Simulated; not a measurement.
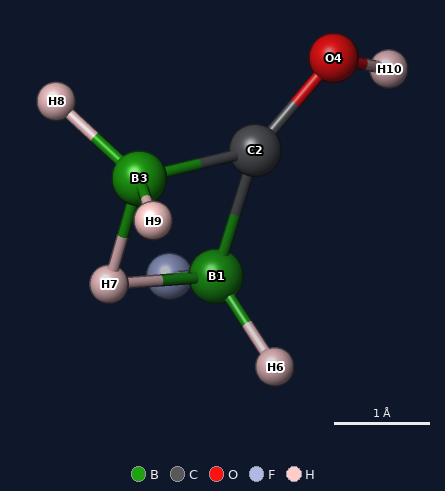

Fig. 1: The structure as given in the input (ball-and-stick view, seen at a tilt; atoms are numbered from 1 in the order of the input).

**Run report: CH5B2FO, single-point calculation**

CH5B2FO, computed with RKS PBEsol-d3bj/aug-cc-pVTZ.

The geometry comes from this level: PBE0-D4/def2-TZVP.

### Input file
```yaml
crystal:
  periodic: [false, false, false]
  atoms:
    - {symbol: B, position_ang: [-0.229145, 0.976843, -0.344119]}
    - {symbol: C, position_ang: [0.533853, -0.376176, -0.267063]}
    - {symbol: B, position_ang: [-0.554756, -0.719330, 0.743810]}
    - {symbol: O, position_ang: [1.603078, -0.942890, -0.681717]}
    - {symbol: F, position_ang: [0.319406, 2.124615, 0.143767]}
    - {symbol: H, position_ang: [-0.995422, 1.027843, -1.274850]}
    - {symbol: H, position_ang: [-1.144709, 0.477291, 0.654559]}
    - {symbol: H, position_ang: [-0.107045, -0.837924, 1.855657]}
    - {symbol: H, position_ang: [-1.464166, -1.433886, 0.419240]}
    - {symbol: H, position_ang: [2.122107, -0.347485, -1.246385]}
basis:
  gaussian: {orbitals: aug-cc-pVTZ}
hamiltonian: {xc: {name: PBEsol}, dispersion: d3bj}
```

Launched with:
```bash
dft run in.yaml --threads 2 --pin off --events-out ev --progress --plain --max-ram 4352MiB
```

### What the program printed
```
Functional definition: PBEsol
  name "PBEsol"
  cite "Perdew et al., Phys. Rev. Lett. 100, 136406 (2008) doi:10.1103/PhysRevLett.100.136406"
  cite "Perdew, Burke & Ernzerhof, Phys. Rev. Lett. 77, 3865 (1996) doi:10.1103/PhysRevLett.77.3865"
  parent pbesol
  exchange = pbesol_x
  correlation = pbesol_c
1412 factors; their error is unknown
mean field evaluation 1: about -7193.4681 eV, gradient 5.9e1 eV
mean field evaluation 2: about -7183.3646 eV, gradient 8.4e1 eV
mean field evaluation 4: about -7202.0846 eV, gradient 9.4e0 eV
mean field evaluation 8: about -7202.2665 eV, gradient 9.9e-2 eV
mean field evaluation 16: about -7202.2282 eV, gradient 2.3e-4 eV
mean field -7202.22824188 eV, -264.6770060434 hartree, gradient 4.9e-5 eV, S^2 0.000000; 0 other end points of the search recorded, 0 dependent functions left out
reference -7202.22830431 eV, -264.6770083376 hartree; 19, 19 occupied and 326, 326 virtual orbitals, 1412 factors
Total energy: -7202.28920831 eV, -264.6792465184 hartree
```

### Key numbers

```csv
quantity,value
outcome,converged
total energy,−7202.2892 eV
mean-field energy,−7202.2283 eV
dispersion energy,−0.0609 eV
SCF solution under orbital rotations,stable
hardware,"2 threads of Arm Neoverse V2, 23 GiB of memory available, shared host"
wall time,5.5 s (CPU time 9.8 s)
peak memory,0.5 GiB
```
